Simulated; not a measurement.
# CuI: infrared lines

CuI (space group P6₃mc, No. 186), a = 4.131 Å and c = 6.812 Å. Zone-centre modes computed with LDA by linear response (a plane-wave cutoff of 420 eV and 9 × 9 × 4 k-points), at the computed lattice constants. Each line is drawn with a width of 4 cm⁻¹, chosen for the plot; the lines are those of transverse modes, and the longitudinal ones of polar modes lie higher.

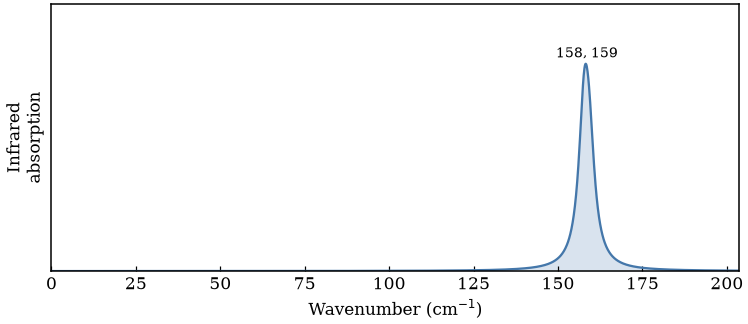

The primitive cell has four atoms, so there are 9 optical modes at the zone centre; they fall on six frequencies. In the infrared spectrum the mode at 157.8 cm⁻¹ is the strongest.

This is not the usual form of CuI, which has the space group F4̄3m.

Measured cost: 4 min on 2 threads of Intel Xeon Platinum 8488C (Sapphire Rapids), shared host (DFPT phonons, LDA, CuI, 4 atoms, k-mesh 9×9×4, cutoff 420 eV).
